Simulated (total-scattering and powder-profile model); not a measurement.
# Distances between atoms in PbF₂: the function G(r)

Fluorocronite (PbF₂), cubic, space group Fm3̄m (No. 225), a = 5.927 Å. Total scattering of X-rays by this structure would give the G(r) below, computed and cut at Q = 20 Å⁻¹.

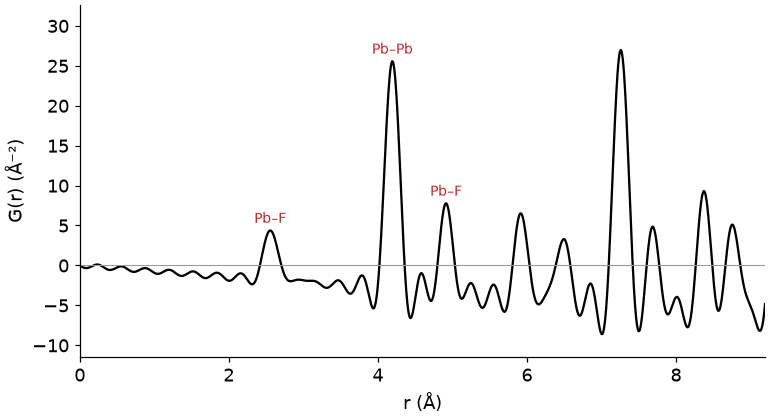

Pb–F pairs make the first peak, at 2.56 Å. In the structure Pb has eight F neighbours at 2.57 Å. Next come F–F pairs at 2.96 Å. Below the first distance there are no pairs, so G(r) falls along −4πρ₀r, here with ρ₀ = 0.058 atoms/Å³; the ripples on that line and between the peaks come from the cut at Q = 20 Å⁻¹. With X-rays a pair counts by the product of its electrons: Pb–Pb weighs 83 times as much as F–F.
